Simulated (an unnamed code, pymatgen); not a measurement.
# Lattice constants of Ba₂CaMoO₆: measured and computed

Ba₂CaMoO₆ in the cubic space group Fm3̄m; a = 8.380 Å, as measured (doi:10.1016/j.jssc.2011.11.007). The cell and the atoms were relaxed at zero pressure with six functionals in the unnamed code.

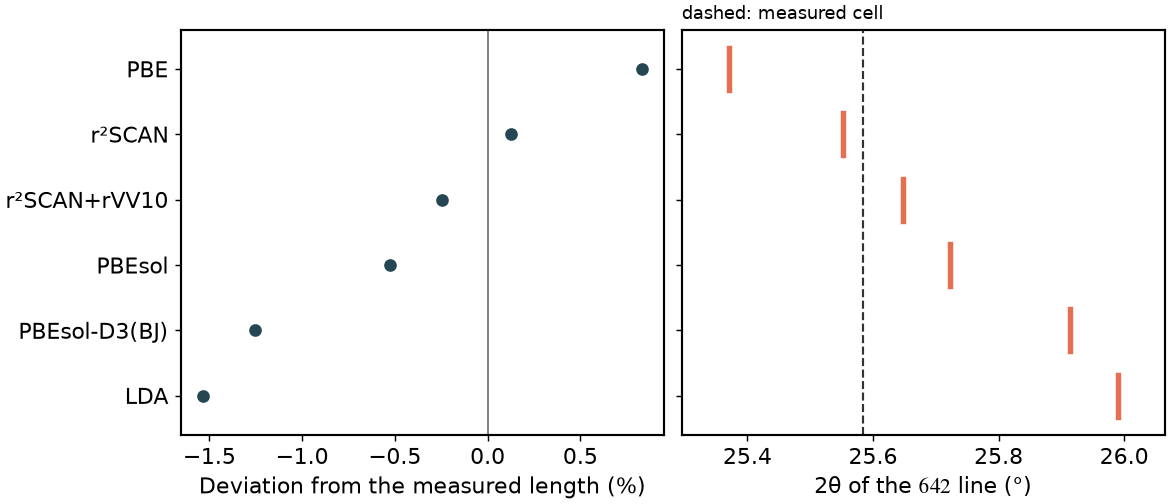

r²SCAN comes closest to the measured volume (+0.4 %); LDA gives the smallest cell (−4.5 %) and PBE the largest (+2.5 %). LDA, PBEsol and PBE follow in their usual order: LDA binds most strongly, PBE least. The dispersion correction in PBEsol-D3(BJ) makes the cell's volume 2.2 % smaller than with PBEsol alone. In a powder pattern that matters: with X-rays of 0.4959 Å the (642) line stands at 25.58° for the measured cell and between 25.37° and 25.99° for the computed ones, a smaller cell giving the larger angle. The computed cells leave out thermal expansion and zero-point motion, which usually make a real cell slightly larger; the temperature of the measurement isn't recorded.

| functional | a (Å) | volume (%) |
| --- | --- | --- |
| measured | 8.380 |  |
| LDA | 8.252 | −4.5 |
| PBEsol-D3(BJ) | 8.275 | −3.7 |
| PBEsol | 8.336 | −1.6 |
| r²SCAN+rVV10 | 8.360 | −0.7 |
| r²SCAN | 8.391 | +0.4 |
| PBE | 8.450 | +2.5 |

Measured cost of the runs behind these results (Ba2CaMoO6), all on 4 threads of Arm Neoverse V1, shared host:

| program | run | level | atoms | k-mesh | cutoff | wall time |
| --- | --- | --- | --- | --- | --- | --- |
| pymatgen | X-ray powder pattern | – | – | – | – | 2.6 s |
| unnamed code | cell relaxation | PBEsol | 10 | 6×6×6 | 420 eV | 21 s |
| unnamed code | cell relaxation | PBE | 10 | 6×6×6 | 420 eV | 17 s |
| unnamed code | cell relaxation | LDA | 10 | 6×6×6 | 420 eV | 20 s |
| unnamed code | cell relaxation | r2SCAN | 10 | 6×6×6 | 500 eV | 19 s |
| unnamed code | cell relaxation | r2SCAN+rVV10 | 10 | 6×6×6 | 500 eV | 34 s |
| unnamed code | cell relaxation | PBEsol-D3(BJ) | 10 | 6×6×6 | 420 eV | 20 s |
